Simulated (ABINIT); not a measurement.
# MoS2 (P6_3/mmc): G0W0 with and without spin-orbit coupling

Aim: spinor G0W0 for MoS2 (P6_3/mmc) beside the scalar-relativistic result.

Program: ABINIT 10.8.3. Level of theory: PBE and many-body steps on it, plane waves. Results are calculated unless marked as measured.

The database entry behind the starting cell differs from later determinations by our own check (about 0.3 % long), so it need not match the best structure at ambient conditions.

## Step 1: Set-up

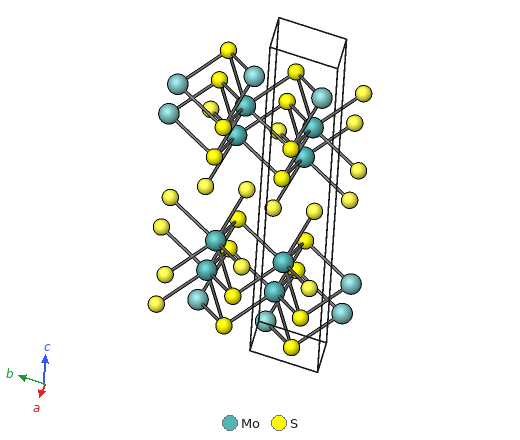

Start, viewed from a free direction; molybdenum teal, sulfur yellow. 2×2×1 cells are drawn. Some periodic images of atoms are drawn too.

Structure file:

```cif
data_structure
_symmetry_space_group_name_H-M 'P 1'
_symmetry_Int_Tables_number 1
_cell_length_a 3.1690
_cell_length_b 3.1690
_cell_length_c 12.3240
_cell_angle_alpha 90.000
_cell_angle_beta 90.000
_cell_angle_gamma 120.000
_cell_volume 107.18
loop_
_atom_site_label
_atom_site_type_symbol
_atom_site_fract_x
_atom_site_fract_y
_atom_site_fract_z
_atom_site_occupancy
Mo1 Mo 0.33333 0.66667 0.25000 1
Mo2 Mo 0.66667 0.33333 0.75000 1
S3 S 0.33333 0.66667 0.62300 1
S4 S 0.66667 0.33333 0.12300 1
S5 S 0.33333 0.66667 0.87700 1
S6 S 0.66667 0.33333 0.37700 1
```

The cell and positions come from the Crystallography Open Database and are kept as given unless a step says otherwise.

## Step 2: Empty states on the mesh, 3×3×1 mesh, 134 bands

This step: ABINIT 10.8.3; DFT, PBE, plane waves, norm-conserving pseudopotentials.

The sums over transitions need many empty states on a uniform mesh; this step solves for them.

File run.abi:

```
acell 3*1.0 Angstrom
rprim 
  3.169000000004 -0.000000000001 0.000000000000
  -1.584500000001 2.744434504597 0.000000000000
  0.000000000000 0.000000000000 12.324000000000
ntypat 2
znucl 42 16
natom 6
typat 1 1 2 2 2 2
xred 
  0.333333333333 0.666666666667 0.250000000000
  0.666666666667 0.333333333333 0.750000000000
  0.333333333333 0.666666666667 0.623000000000
  0.666666666667 0.333333333333 0.123000000000
  0.333333333333 0.666666666667 0.877000000000
  0.666666666667 0.333333333333 0.377000000000
pp_dirpath "pseudos"
pseudos "Mo.upf, S.upf"
ecut 36
ngkpt 3 3 1
nshiftk 1
shiftk 0 0 0
kptopt 1
chksymbreak 0
iscf -2
irdden 1
istwfk *1
nband 134
nbdbuf 12
tolwfr 1e-09
nstep 60
prtvol 0
indata_prefix "in"
outdata_prefix "out"
tmpdata_prefix "tmp"
```

On the command line:

```bash
$ OMP_NUM_THREADS=1 mpirun -n 3 abinit run.abi > log
```

Numbers of over 12 decimals in the logs are rounded to 6 here.

What it wrote:

```text
.Version 10.8.3 of ABINIT. v10.8.2 released Aug 2026.

 Symmetries : space group P6_3/m m c (#194); Bravais hP (primitive hexag.)
[... echo of the input left out ...]
== DATASET  1 ==================================================================
-   mpi_nproc: 3, omp_nthreads: 1 (-1 if OMP is not activated)

--- !DatasetInfo
iteration_state: {dtset: 1, }
dimensions: {natom: 6, nkpt: 3, mband: 134, nsppol: 1, nspinor: 1, nspden: 1, mpw: 7476, }
cutoff_energies: {ecut:  36.0, pawecutdg:  -1.0, }
[...]
1.84362    1.84362    1.84641    1.84641    1.87418    1.93250    1.93250    1.93593
   1.93593    1.93861    1.95332    1.97548    1.98609    1.98609    1.98696    1.98696
   2.00812    2.00812    2.02719    2.03806    2.08020    2.08378
 prteigrs : prtvol=0 or 1, do not print more k-points.

== END DATASET(S) ==============================================================
================================================================================

 -outvars: echo values of variables after computation  --------
            nband         134
             nkpt           3
          spgroup         194
 [... the other variables as echoed above ...]

 Calculation completed.
```

It took 39 s on 3 MPI ranks of Arm Neoverse V1, shared host; peak memory 0.31 GiB.

This step gave:

* gap: 1.052 eV
* k of the valence top: 0, 0, 0
* k of the conduction bottom: 0.3333, 0.3333, 0
* least direct gap: 1.654 eV
* k points computed: 3
* lowest point of the top converged band, above the valence top: 42.26 eV

On this mesh the gap is 1.052 eV.

The density comes from a self-consistent run that is not shown.

## Step 3: Screening, 3×3×1 mesh, 122 bands, screening to 119.7 eV

The RPA dielectric matrix is built and inverted for each q.

This step: RPA screening on PBE, plane waves, norm-conserving pseudopotentials.

Edit run.abi of step 2 so:

```diff
@@ -24,10 +24,11 @@
 chksymbreak 0
-iscf -2
-irdden 1
 istwfk *1
-nband 134
-nbdbuf 12
-tolwfr 1e-09
-nstep 60
-prtvol 0
+occopt 1
+irdwfk 1
+optdriver 3
+nband 122
+ecuteps 4.4
+inclvkb 0
+awtr 1
+symchi 1
 indata_prefix "in"
```

On the command line:

```bash
$ OMP_NUM_THREADS=1 mpirun -n 4 abinit run.abi > log
```

What it wrote:

```text
.Version 10.8.3 of ABINIT. v10.8.2 released Aug 2026.

 Symmetries : space group P6_3/m m c (#194); Bravais hP (primitive hexag.)
[... echo of the input left out ...]
== DATASET  1 ==================================================================
-   mpi_nproc: 4, omp_nthreads: 1 (-1 if OMP is not activated)

--- !DatasetInfo
iteration_state: {dtset: 1, }
dimensions: {natom: 6, nkpt: 3, mband: 122, nsppol: 1, nspinor: 1, nspden: 1, mpw: 7476, }
cutoff_energies: {ecut:  36.0, pawecutdg:  -1.0, }
electrons: {nelect:   5.20000000E+01, charge:   0.00000000E+00, occopt:   1.00000000E+00, tsmear:   1.00000000E-02, }

 SCREENING: Calculation of the susceptibility and dielectric matrices

 Based on a program developped by R.W. Godby, V. Olevano, G. Onida, and L. Reining.
 Incorporated in ABINIT by V. Olevano, G.-M. Rignanese, and M. Torrent.
.Using double precision arithmetic ; gwpc =  8

[... cell and pseudopotentials left out ...]
--------------------------------------------------------------------------------

 ==== K-mesh for the wavefunctions ====
 Number of points in the irreducible wedge :     3
[... list of points left out ...]
 Together with 24 symmetry operations and time-reversal symmetry
 yields     9 points in the full Brillouin Zone.

 ==== Q-mesh for the screening function ====
 Number of points in the irreducible wedge :     3
[... list of points left out ...]
 Together with 24 symmetry operations and time-reversal symmetry
 yields     9 points in the full Brillouin Zone.

 setmesh: FFT mesh size selected  =    20x   20x   90
          total number of points  =        36000

 vcoul_init : cutoff-mode = AUXILIARY_FUNCTION
 q-points for optical limit:   1
     1)      0.000010    0.000020    0.000030

- screening: taking advantage of time-reversal symmetry
- Maximum band index for partially occupied states nbvw = 26
- Remaining bands to be divided among processors   nbcw = 96
- Number of bands treated by each node ~24

 Number of electrons calculated from density =   52.0000; Expected =   52.0000
 average of density, n =  0.071892
 r_s =    1.4919
 omega_plasma =   25.8640 [eV]

 calculating chi0 at frequencies [eV] :
  1    0.000000E+00    0.000000E+00
  2    0.000000E+00    2.586399E+01

--------------------------------------------------------------------------------
  q-point number  1        q = ( 0.000000, 0.000000, 0.000000) [r.l.u.]
--------------------------------------------------------------------------------
[... chi0 elements left out ...]
 For q-point:  0.000010 0.000020 0.000030
  dielectric constant =  19.1156
  dielectric constant without local fields =  21.7063

  Average fulfillment of the sum rule on Im[epsilon] for q-point    1 :     72.29  [%]
[... wings left out ...]
  q-point number  2        q = ( 0.333333, 0.000000, 0.000000) [r.l.u.]
--------------------------------------------------------------------------------
[... chi0 elements left out ...]
  Average fulfillment of the sum rule on Im[epsilon] for q-point    2 :     68.24  [%]

 [... 1 further q-points ...]
```

The job ended after 12 s (4 MPI ranks; peak memory 0.72 GiB).

Numbers from this step:

| Quantity | Value |
| --- | --- |
| ε∞ with local fields, on this mesh, along the program's q direction | 19.12 |
| the same without local fields | 21.71 |
| plasma frequency | 25.86 eV |
| plane waves in the screening matrix | 315 |

Local fields lower ε∞ by 12 %. On a Γ-centred mesh this coarse the value itself is usually too large, while a short band sum pulls it down.

## Step 4: Scalar-relativistic

The self-energy is evaluated for the states that the input lists, and the levels follow from it, in one-shot runs by the linearised quasiparticle equation.

This step: G0W0 on PBE, plane waves, norm-conserving pseudopotentials.

Edit run.abi of step 3 so:

```diff
@@ -27,8 +27,17 @@
 irdwfk 1
-optdriver 3
+optdriver 4
 nband 122
+gwcalctyp 0
+ecutsigx 36
+symsigma 1
+nkptgw 2
+kptgw 
+  0.0000000000 0.0000000000 0.0000000000
+  0.3333333333 0.3333333333 0.0000000000
+bdgw 
+  25 28
+  25 28
 ecuteps 4.4
-inclvkb 0
-awtr 1
-symchi 1
+irdscr 1
+ppmodel 1
 indata_prefix "in"
```

What it wrote:

```text
.Version 10.8.3 of ABINIT. v10.8.2 released Aug 2026.

 Symmetries : space group P6_3/m m c (#194); Bravais hP (primitive hexag.)
[... echo of the input left out ...]
== DATASET  1 ==================================================================
-   mpi_nproc: 4, omp_nthreads: 1 (-1 if OMP is not activated)

--- !DatasetInfo
iteration_state: {dtset: 1, }
dimensions: {natom: 6, nkpt: 3, mband: 122, nsppol: 1, nspinor: 1, nspden: 1, mpw: 7476, }
cutoff_energies: {ecut:  36.0, pawecutdg:  -1.0, }
electrons: {nelect:   5.20000000E+01, charge:   0.00000000E+00, occopt:   1.00000000E+00, tsmear:   1.00000000E-02, }

 SIGMA: Calculation of the GW corrections

 Based on a program developped by R.W. Godby, V. Olevano, G. Onida, and L. Reining.
 Incorporated in ABINIT by V. Olevano, G.-M. Rignanese, and M. Torrent.
.Using double precision arithmetic ; gwpc =  8

[... cell and pseudopotentials left out ...]
--------------------------------------------------------------------------------

 ==== K-mesh for the wavefunctions ====
 Number of points in the irreducible wedge :     3
[... list of points left out ...]
 Together with 24 symmetry operations and time-reversal symmetry
 yields     9 points in the full Brillouin Zone.

 ==== Q-mesh for screening function ====
 Number of points in the irreducible wedge :     3
[... list of points left out ...]
 Together with 24 symmetry operations and time-reversal symmetry
 yields     9 points in the full Brillouin Zone.

 vcoul_init : cutoff-mode = AUXILIARY_FUNCTION
 q-points for optical limit:   1
     1)      0.000010    0.000020    0.000030
 setmesh: FFT mesh size selected  =    32x   32x  128
          total number of points  =       131072

 Number of electrons calculated from density =   52.0000; Expected =   52.0000
 average of density, n =  0.071892
 r_s =    1.4919
 omega_plasma =   25.8640 [eV]

 === KS Band Gaps ===
  >>>> For spin  1
   Minimum direct gap =   1.6539 [eV], located at k-point      :   0.3333  0.3333  0.0000
   Fundamental gap    =   1.0518 [eV], Top of valence bands at :   0.0000  0.0000  0.0000
                                       Bottom of conduction at :   0.3333  0.3333  0.0000
 SIGMA fundamental parameters:
 PLASMON POLE MODEL  1
 number of plane-waves for SigmaX                 7437
 number of plane-waves for SigmaC and W            315
 number of plane-waves for wavefunctions          7437
 number of bands                                   122
 number of independent spin polarizations            1
 number of spinorial components                      1
 number of k-points in IBZ                           3
 number of q-points in IBZ                           3
 number of symmetry operations                      24
 number of k-points in BZ                            9
 number of q-points in BZ                            9
 number of frequencies for dSigma/dE                 9
 frequency step for dSigma/dE [eV]                0.25
 number of omega for Sigma on real axis              0
 max omega for Sigma on real axis  [eV]           0.00
 zcut for avoiding poles [eV]                     0.10

 EPSILON^-1 parameters (SCR file):
 dimension of the eps^-1 matrix on file            315
 dimension of the eps^-1 matrix used               315
 number of plane-waves for wavefunctions          7437
 number of bands                                   122
 number of q-points in IBZ                           3
 number of frequencies                               2
 number of real frequencies                          1
 number of imag frequencies                          1

 matrix elements of self-energy operator (all in [eV])

 Perturbative Calculation

--- !SelfEnergy_ee
iteration_state: {dtset: 1, }
kpoint     : [   0.000,    0.000,    0.000, ]
spin       : 1
KS_gap     :    2.100
QP_gap     :    2.544
Delta_QP_KS:    0.445
data: !SigmaeeData |
     Band     E0 <VxcDFT>   SigX SigC(E0)      Z dSigC/dE  Sig(E)    E-E0       E
       25   7.290 -15.395 -16.765   1.681   0.780  -0.282 -15.152   0.243   7.533
       26   8.434 -16.370 -17.413   1.477   0.777  -0.287 -16.033   0.336   8.771
       27  10.534 -15.683 -10.950  -3.732   0.781  -0.281 -14.902   0.781  11.315
       28  10.534 -15.683 -10.950  -3.732   0.781  -0.281 -14.902   0.781  11.315

--- !SelfEnergy_ee
iteration_state: {dtset: 1, }
kpoint     : [   0.333,    0.333,    0.000, ]
spin       : 1
KS_gap     :    1.654
QP_gap     :    2.300
Delta_QP_KS:    0.646
data: !SigmaeeData |
     Band     E0 <VxcDFT>   SigX SigC(E0)      Z dSigC/dE  Sig(E)    E-E0       E
       25   7.670 -16.196 -17.477   1.692   0.779  -0.284 -15.876   0.320   7.991
       26   7.832 -16.549 -17.783   1.691   0.778  -0.286 -16.194   0.355   8.187
       27   9.486 -17.601 -12.714  -3.596   0.775  -0.290 -16.600   1.001  10.487
       28   9.486 -17.601 -12.714  -3.596   0.775  -0.290 -16.600   1.001  10.487

== END DATASET(S) ==============================================================
================================================================================

 -outvars: echo values of variables after computation  --------
           etotal      0.0000000000E+00
            nband         122
             nkpt           3
          spgroup         194
 [... the other variables as echoed above ...]

 Calculation completed.
```

The job ended after 9.4 s (4 MPI ranks; peak memory 0.71 GiB; 37 s of CPU time).

Numbers from this step:

```yaml
g0w0_gap_on_the_points_computed: 1.716 eV
starting_gap_on_the_mesh: 1.052 eV
k_of_the_valence_top: 0, 0, 0
k_of_the_conduction_bottom: 0.3333, 0.3333, 0
z_at_the_valence_top: 0.777
z_at_the_conduction_bottom: 0.775
least_direct_g0w0_gap_on_the_computed_points: 2.300 eV
```

The gap on the mesh goes from 1.05 eV to 1.72 eV, a correction of +0.66 eV.

## Step 5: Empty states on the mesh, 3×3×1 mesh, 268 bands

This step: DFT, PBE with spin-orbit coupling, plane waves, norm-conserving pseudopotentials.

Edit run.abi of step 4 so:

```diff
@@ -19,2 +19,3 @@
 ecut 36
+nspinor 2
 ngkpt 3 3 1
@@ -24,20 +25,10 @@
 chksymbreak 0
+iscf -2
+irdden 1
 istwfk *1
-occopt 1
-irdwfk 1
-optdriver 4
-nband 122
-gwcalctyp 0
-ecutsigx 36
-symsigma 1
-nkptgw 2
-kptgw 
-  0.0000000000 0.0000000000 0.0000000000
-  0.3333333333 0.3333333333 0.0000000000
-bdgw 
-  25 28
-  25 28
-ecuteps 4.4
-irdscr 1
-ppmodel 1
+nband 268
+nbdbuf 24
+tolwfr 1e-09
+nstep 60
+prtvol 0
 indata_prefix "in"
```

On the command line:

```bash
$ OMP_NUM_THREADS=1 mpirun -n 3 abinit run.abi > log
```

What it wrote:

```text
.Version 10.8.3 of ABINIT. v10.8.2 released Aug 2026.

 Symmetries : space group P6_3/m m c (#194); Bravais hP (primitive hexag.)
[... echo of the input left out ...]
== DATASET  1 ==================================================================
-   mpi_nproc: 3, omp_nthreads: 1 (-1 if OMP is not activated)

--- !DatasetInfo
iteration_state: {dtset: 1, }
dimensions: {natom: 6, nkpt: 3, mband: 268, nsppol: 1, nspinor: 2, nspden: 1, mpw: 7476, }
cutoff_energies: {ecut:  36.0, pawecutdg:  -1.0, }
[...]
1.98296    1.98296    1.98635    1.98635    1.98765    1.98765    1.98946    1.98946
   2.00736    2.00736    2.00898    2.00898    2.02718    2.02718    2.03805    2.03806
   2.07766    2.07864    2.08329    2.08425
 prteigrs : prtvol=0 or 1, do not print more k-points.

== END DATASET(S) ==============================================================
================================================================================

 -outvars: echo values of variables after computation  --------
            nband         268
             nkpt           3
          spgroup         194
 [... the other variables as echoed above ...]

 Calculation completed.
```

The job ended after 4.6 min (3 MPI ranks; peak memory 0.49 GiB; 14 min of CPU time).

This step gave:

* gap: 1.045 eV
* k of the valence top: 0, 0, 0
* k of the conduction bottom: 0.3333, 0.3333, 0
* least direct gap: 1.622 eV
* k points computed: 3
* lowest point of the top converged band, above the valence top: 42.26 eV

On this mesh the gap is 1.045 eV.

The density comes from a self-consistent run that is not shown, made with spin-orbit coupling and fully relativistic files.

## Step 6: Screening, 3×3×1 mesh, 244 bands, screening to 119.7 eV

This step: RPA screening on PBE with spin-orbit coupling, plane waves, norm-conserving pseudopotentials.

Edit run.abi of step 5 so:

```diff
@@ -25,10 +25,11 @@
 chksymbreak 0
-iscf -2
-irdden 1
 istwfk *1
-nband 268
-nbdbuf 24
-tolwfr 1e-09
-nstep 60
-prtvol 0
+occopt 1
+irdwfk 1
+optdriver 3
+nband 244
+ecuteps 4.4
+inclvkb 0
+awtr 1
+symchi 1
 indata_prefix "in"
```

On the command line:

```bash
$ OMP_NUM_THREADS=1 mpirun -n 4 abinit run.abi > log
```

What it wrote:

```text
.Version 10.8.3 of ABINIT. v10.8.2 released Aug 2026.

 Symmetries : space group P6_3/m m c (#194); Bravais hP (primitive hexag.)
[... echo of the input left out ...]
== DATASET  1 ==================================================================
-   mpi_nproc: 4, omp_nthreads: 1 (-1 if OMP is not activated)

--- !DatasetInfo
iteration_state: {dtset: 1, }
dimensions: {natom: 6, nkpt: 3, mband: 244, nsppol: 1, nspinor: 2, nspden: 1, mpw: 7476, }
cutoff_energies: {ecut:  36.0, pawecutdg:  -1.0, }
electrons: {nelect:   5.20000000E+01, charge:   0.00000000E+00, occopt:   1.00000000E+00, tsmear:   1.00000000E-02, }

 SCREENING: Calculation of the susceptibility and dielectric matrices

 Based on a program developped by R.W. Godby, V. Olevano, G. Onida, and L. Reining.
 Incorporated in ABINIT by V. Olevano, G.-M. Rignanese, and M. Torrent.
.Using double precision arithmetic ; gwpc =  8

[... cell and pseudopotentials left out ...]
--------------------------------------------------------------------------------

 ==== K-mesh for the wavefunctions ====
 Number of points in the irreducible wedge :     3
[... list of points left out ...]
 Together with 24 symmetry operations and time-reversal symmetry
 yields     9 points in the full Brillouin Zone.

 ==== Q-mesh for the screening function ====
 Number of points in the irreducible wedge :     3
[... list of points left out ...]
 Together with 24 symmetry operations and time-reversal symmetry
 yields     9 points in the full Brillouin Zone.

 setmesh: FFT mesh size selected  =    20x   20x   90
          total number of points  =        36000

 vcoul_init : cutoff-mode = AUXILIARY_FUNCTION
 q-points for optical limit:   1
     1)      0.000010    0.000020    0.000030

- screening: taking advantage of time-reversal symmetry
- Maximum band index for partially occupied states nbvw = 52
- Remaining bands to be divided among processors   nbcw = 192
- Number of bands treated by each node ~48

 Number of electrons calculated from density =   52.0000; Expected =   52.0000
 average of density, n =  0.071892
 r_s =    1.4919
 omega_plasma =   25.8640 [eV]

 calculating chi0 at frequencies [eV] :
  1    0.000000E+00    0.000000E+00
  2    0.000000E+00    2.586399E+01

--------------------------------------------------------------------------------
  q-point number  1        q = ( 0.000000, 0.000000, 0.000000) [r.l.u.]
--------------------------------------------------------------------------------
[... chi0 elements left out ...]
 For q-point:  0.000010 0.000020 0.000030
  dielectric constant =  19.2520
  dielectric constant without local fields =  21.8557

  Average fulfillment of the sum rule on Im[epsilon] for q-point    1 :     72.30  [%]
[... wings left out ...]
  q-point number  2        q = ( 0.333333, 0.000000, 0.000000) [r.l.u.]
--------------------------------------------------------------------------------
[... chi0 elements left out ...]
  Average fulfillment of the sum rule on Im[epsilon] for q-point    2 :     68.25  [%]

 [... 1 further q-points ...]
```

The job ended after 71 s (4 MPI ranks; peak memory 1.9 GiB; 4.7 min of CPU time).

Numbers from this step:

| Property | Result |
| --- | --- |
| ε∞ with local fields, on this mesh, along the program's q direction | 19.25 |
| the same without local fields | 21.86 |
| plasma frequency | 25.86 eV |
| plane waves in the screening matrix | 315 |

(Continued in part 2 of 2.)

[Paths, hosts, dates, memory and timing lines, banners, echoed tables and standing remarks are left out of the program output.]

[Logs are printed without paths, hosts, clocks, repeated set-up lines and the standing remarks that a program may print on its own settings, such as how far it seeks lower states.]

[Runs of the session that timed out or met a known fault of the program may be left out.]

[Hosts, paths, dates, database ids (printed as entryN), source tags and the programs' standing remarks are cut or masked in the printed files.]

[G0W0 gaps are taken among the corrected bands and points alone; a level outside them can change the order at an edge.]

[Where the unnamed code stands beside ABINIT at settings called matched, ABINIT's density can come from a denser mesh and the files from another edition; pairs whose starting gaps differed by over 0.03 eV were left out, so agreement reads better than it is.]
